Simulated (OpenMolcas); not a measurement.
# Hf³⁺ among point charges: CASSCF and CASPT2 levels and susceptibility

Aim: the splitting of the states of Hf³⁺ in the field of 8 point charges, its lowest levels with spin-orbit coupling and its magnetic susceptibility.

Method: state-averaged CASSCF and CASPT2, spin-orbit coupling by RASSI with atomic mean-field integrals. Code: OpenMolcas 26.06.

## Step 1: The atom as given

- Species: Hf³⁺ (hafnium, Z = 72, 69 electrons)
- Basis: ANO-RCC-VDZP [7s6p4d2f1g], 68 functions
- Scalar Hamiltonian: DKH2, point nucleus
- Inactive shells: 1s 2s 2p 3s 3p 3d 4s 4p 4d 4f 5s 5p
- Active space: 1 electron in 5 orbitals (5d)
- Some configurations of this space: 5d
- Orbitals: optimised for each spin and parity, averaged over all roots

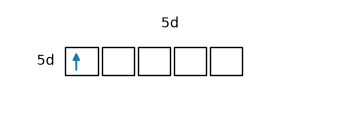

Occupation of the outer shells (arrows by Hund's rule).

The ion sits among 8 point charges of -1.2 e arranged as a cube (Oh), 1.82 Å from the ion.

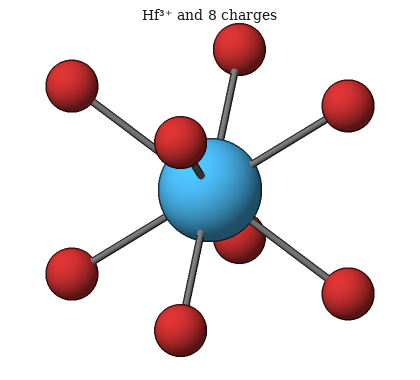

The ion and the point charges (red).

Each step is its own input file, run in one work folder so that later steps find the files of earlier ones. Labels, J, g values, rates, χT and fits are worked out afterwards by a script from the matrices that RASSI stores. The input lists half of the charges; inversion (Group=XYZ) makes the rest.

## Step 2: GATEWAY and SEWARD: basis and integrals

File a.inp:

```
&GATEWAY
Coord
1

Hf 0.0 0.0 0.0
Basis=ANO-RCC-VDZP
Group=XYZ
NoMove
AngMom=0.0 0.0 0.0
AMFI
XField
4 Angstrom 0
1.050777 1.050777 1.050777 -1.200000
1.050777 1.050777 -1.050777 -1.200000
1.050777 -1.050777 1.050777 -1.200000
1.050777 -1.050777 -1.050777 -1.200000
&SEWARD
```

On the command line:

```
> OMP_NUM_THREADS=1 MOLCAS_MEM=1689 MOLCAS_PROJECT=a pymolcas a.inp > a.log
```

Output:

```text
Basis set label: HF.ANO-RCC...7S6P4D2F1G.

      Electronic valence basis set:
      ------------------
      Associated Effective Charge  72.000000 au
      Associated Actual Charge     72.000000 au
      Nuclear Model: Point charge

      Shell  nPrim  nBasis  Cartesian Spherical Contaminant
         s      24       7        X
         p      21       6        X
         d      15       4                 X
         f      11       2                 X
         g       4       1                 X
                  Relativistic Douglas-Kroll-Hess integrals:
                    - DKH order of Hamiltonian: 2
                    - DKH order of Properties : 0
                  Atomic mean-field integrals
```

## Step 3: CASSCF: doublets of even parity, 5 roots

File a.inp:

```
&RASSCF
FileOrb=start.orb
Symmetry=1
Spin=2
nActEl=1 0 0
Inactive=15 19
Ras2=5 0
CIRoot=5 5 1
SDav=5
CIMx=300
Iter=120 100
PrWF=0.3
OrbListing=Nothing
MaxOrb=0
>>> COPY $Project.JobIph JOB001
```

start.orb holds the contracted functions of the basis, ordered by shell, or the orbitals of the step before.

Output (excerpt; [...] marks lines left out):

```text
[...]
      Number of active orbitals                  5
[...]
      Spin quantum number                      0.5
[...]
      Active orbitals                            5   0
[...]
      Number of CSFs                             5
      Number of root(s) required                 5
[...]
      Convergence after 13 iterations
[...]
      Natural orbitals and occupation numbers for root  1
      sym 1:   0.000000   0.000000  -0.000000   1.000000   0.000000
      Natural orbitals and occupation numbers for root  2
      sym 1:   0.000000   0.000000   1.000000   0.000000  -0.000000
      Natural orbitals and occupation numbers for root  3
      sym 1:  -0.000000   0.000000  -0.000000   1.000000  -0.000000
::    RASSCF root number  1 Total energy: -15071.02331341
::    RASSCF root number  2 Total energy: -15071.02331341
::    RASSCF root number  3 Total energy: -15070.89161659
::    RASSCF root number  4 Total energy: -15070.89161659
::    RASSCF root number  5 Total energy: -15070.89161659
```

## Step 4: RASSI: spin-orbit coupling between the states

File a.inp:

```
&RASSI
NrOfJobIphs=1 5
1 2 3 4 5
IphNames
JOB001
EJob
SpinOrbit
DIPRint=1.0
SOCoupling=1000.0
Subsets=2
Property=9
'ANGMOM' 1 'ANGMOM' 2 'ANGMOM' 3 'MLTPL  1' 1 'MLTPL  1' 2 'MLTPL  1' 3
'AMFI' 1 'AMFI' 2 'AMFI' 3
SOProperty=3
'ANGMOM' 1 'ANGMOM' 2 'ANGMOM' 3
```

Output (excerpt; [...] marks lines left out):

```text
SPIN-FREE ENERGIES:
  (Shifted by EMIN (a.u.) =     -15071.0233134139)
 SF State       Relative EMIN(au)   Rel lowest level(eV)    D:o, cm**(-1)      L_eff
     1             0.0000000000        0.0000000000              0.0000         2.0
     2             0.0000000000        0.0000000000              0.0000         2.0
     3             0.1316968213        3.5836530729          28904.1113         2.0
     4             0.1316968213        3.5836530729          28904.1113         2.0
     5             0.1316968213        3.5836530729          28904.1113         2.0
     Dipole printing threshold changed to   1.00000000E+00
Eigenvalues of complex Hamiltonian:
   -----------------------------------
  (Shifted by EMIN (a.u.) =     -15071.0233134139)
 SO State       Relative EMIN(au)   Rel lowest level(eV)    D:o, cm**(-1)     J-value
     1            -0.0003577070        0.0000000000              0.0000         1.2
     2            -0.0003577070        0.0000000000              0.0000         1.9
     3            -0.0003577070        0.0000000000              0.0000         1.4
     4            -0.0003577070        0.0000000000              0.0000         1.8
     5             0.1284169665        3.5041373797          28262.7740         1.7
     6             0.1284169665        3.5041373797          28262.7740         1.8
     7             0.1284169665        3.5041373797          28262.7740         1.3
     8             0.1284169665        3.5041373797          28262.7740         1.3
     9             0.1389719449        3.7913529739          30579.3240         2.0
    10             0.1389719449        3.7913529739          30579.3240         2.0
Weights of the five most important spin-orbit-free states for each spin-orbit state.
[...]
```

Time for these steps: 3.7 s (1 thread of Intel Xeon Platinum 8488C (Sapphire Rapids), shared host).

Spin-free states, with their symmetry labels:

```
state  degeneracy  E (cm-1)  free-ion L (%)
   2E           2         0         D (100)
  2T2           3     28904         D (100)
```

With spin-orbit coupling:

```csv
E (cm-1),Degeneracy,Label,2S+1,g
0.0,4,Γ8,2,
28263,4,Γ8,2,
30579,2,Γ7,2,2.00 2.00 2.00
```

Principal g values are given for doublets only; a zero marks a field direction without first-order Zeeman splitting.

Powder χT (cm³ K/mol): 0.32 at 2 K, 0.32 at 5 K, 0.32 at 10 K, 0.32 at 20 K, 0.32 at 50 K, 0.32 at 100 K, 0.32 at 150 K, 0.32 at 200 K, 0.32 at 250 K, 0.33 at 300 K.

A ligand-field fit to the states below 45000 cm-1 gives 10Dq = -28904 cm-1, the gap between the two states.

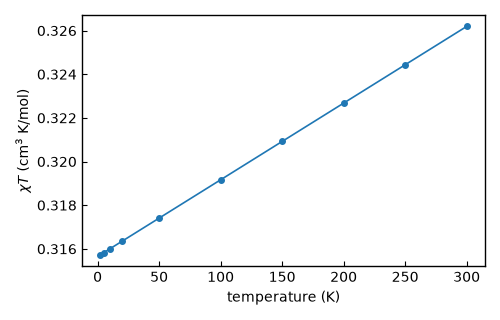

χT against temperature.

Orbitals of the lowest block (energies include the constant potential of the surroundings):

```
shell     space  energy (hartree)  mean occupation  ⟨r²⟩ (bohr²)
   1s  inactive        -2407.9015            2.000      0.000463
   2s  inactive         -415.6494            2.000       0.00755
   2p  inactive         -366.0023            6.000       0.00621
   3s  inactive          -95.5718            2.000        0.0495
   3p  inactive          -80.3649            6.000        0.0500
   3d  inactive          -61.6976           10.000        0.0419
   4s  inactive          -19.0039            2.000         0.248
   4p  inactive          -13.8960            6.000         0.281
   4d  inactive           -7.0411           10.000         0.334
   4f  inactive            0.5689           14.000         0.552
   5s  inactive           -1.2130            2.000          1.49
   5p  inactive            0.1413            6.000          2.00
   5d      RAS2                              1.000          7.35
```

## Step 5: CASPT2: IPEA 0.25, imaginary shift 0.1 (closed shells correlated: 4f 5s 5p)

File a.inp:

```
>>> COPY JOB001 $Project.JobIph
&CASPT2
Multistate=5 1 2 3 4 5
NoMult
Frozen=14 9
IPEA=0.25
Imaginary=0.1
MaxIter=60
WThr=0.0 0.3 0.05
PrWF=0.5
NoMix
```

Output:

```text
Orbital specifications:
      -----------------------

      Symmetry species                           1   2
                                                ag  au
      Frozen orbitals                           14   9
      Inactive orbitals                          1  10
      Active orbitals                            5   0
      Secondary orbitals                        16  13
      Deleted orbitals                           0   0
      Number of basis functions                 36  32
Type of calculation                        SS-CASPT2
      Fock operator                              state-specific
      IPEA shift                                 0.25
      Real shift                                 0.00
      Imaginary shift                            0.10
      The input orbitals will be transformed to quasi-canonical
Reference energy:      -15071.0233134139
      E2 (Non-variational):      -0.9046744538
      Shift correction:          -0.0001624776
      E2 (Variational):          -0.9048369314
      Total energy:          -15071.9281503453
      Residual norm:              0.0000001607
      Reference weight:           0.90442
      Contributions to the CASPT2 correlation energy
      Active & Virtual Only:          0.0000000033
      One Inactive Excited:          -0.0266866487
      Two Inactive Excited:          -0.8779878085
Reference energy:      -15071.0233134139
      E2 (Non-variational):      -0.9046669266
      Shift correction:          -0.0001624433
      E2 (Variational):          -0.9048293699
      Total energy:          -15071.9281427838
      Residual norm:              0.0000001438
      Reference weight:           0.90442
      Contributions to the CASPT2 correlation energy
      Active & Virtual Only:          0.0000000034
      One Inactive Excited:          -0.0266788526
      Two Inactive Excited:          -0.8779880773
::    CASPT2 Root  1     Total energy: -15071.92815035
::    CASPT2 Root  2     Total energy: -15071.92814278
::    CASPT2 Root  3     Total energy: -15071.80004210
::    CASPT2 Root  4     Total energy: -15071.80004208
::    CASPT2 Root  5     Total energy: -15071.79976382
```

This run: 1.9 s of run time, 1 thread of Intel Xeon Platinum 8488C (Sapphire Rapids), shared host.

SS-CASPT2: lowest energy less the reference's lowest, -0.9048 hartree; reference weights 0.904.

Spin-free states, with their symmetry labels:

```
state  degeneracy  E (cm-1)  free-ion L (%)
   2E           2         0         D (100)
  2T2           3     28136         D (100)
```

With spin-orbit coupling:

```json
{"E (cm-1)": "0", "Degeneracy": "4", "Label": "Γ8", "2S+1": "2", "g": ""}
{"E (cm-1)": "27500", "Degeneracy": "4", "Label": "Γ8", "2S+1": "2", "g": ""}
{"E (cm-1)": "29810", "Degeneracy": "2", "Label": "Γ7", "2S+1": "2", "g": "2.00 2.00 2.00"}
```

Powder χT (cm³ K/mol): 0.31 at 2 K, 0.31 at 5 K, 0.31 at 10 K, 0.31 at 20 K, 0.32 at 50 K, 0.32 at 100 K, 0.32 at 150 K, 0.32 at 200 K, 0.32 at 250 K, 0.32 at 300 K.

A ligand-field fit to the states below 45000 cm-1 gives 10Dq = -28136 cm-1, the gap between the two states.

## Step 6: The methods side by side

A. CASSCF
B. SS-CASPT2, IPEA 0.25, imaginary shift 0.1 (closed shells correlated: 4f 5s 5p)

```
method  ground state  first state of that spin (cm-1)  first gap with spin-orbit (cm-1)  χT at 300 K
     A            2E                        2T2 28900                           28262.8         0.33
     B            2E                        2T2 28140                           27499.1         0.32
```

## Step 7: What came out

```
                                            quantity                                                                           value
                                              method  SS-CASPT2, IPEA 0.25, imaginary shift 0.1 (closed shells correlated: 4f 5s 5p)
                              spin-free ground state                                                  2E, 2-fold in its orbital part
first state of the same spin within the active space                                                               2T2 at 28100 cm⁻¹
                                        lowest level                                                                       4-fold Γ8
                                          next level                                                                    27499.1 cm⁻¹
                                         χT at 300 K                                                                  0.32 cm³ K/mol
                           effective moment at 300 K                                                                         1.61 μB
```

Cost by method:

```
                                                 method  time of its own steps  time with the reference
                                              A. CASSCF                  3.7 s                    3.7 s
B. SS-CASPT2, IPEA 0.25, imaginary shift 0.1, +4f 5s 5p                  1.9 s                    5.6 s
```

Times are of one thread on a shared host.

What this shows: The spin-free ground state (2E) comes to 100 % from free-ion D terms and keeps the highest spin of the shell. χT at 300 K is 0.32, against 0.38 cm³ K/mol for the spin alone, so orbital moment lowers it. A ligand-field fit to the states below 45000 cm-1 gives 10Dq = -28136 cm-1, the gap between the two states. CASPT2 does not keep the components of a term degenerate, and the means are used. An orbital doublet at a regular site is open to a Jahn-Teller distortion, which this geometry leaves out. The field of point charges can differ much from that of real complexes. This is an electrostatic model: the charges have no orbitals.
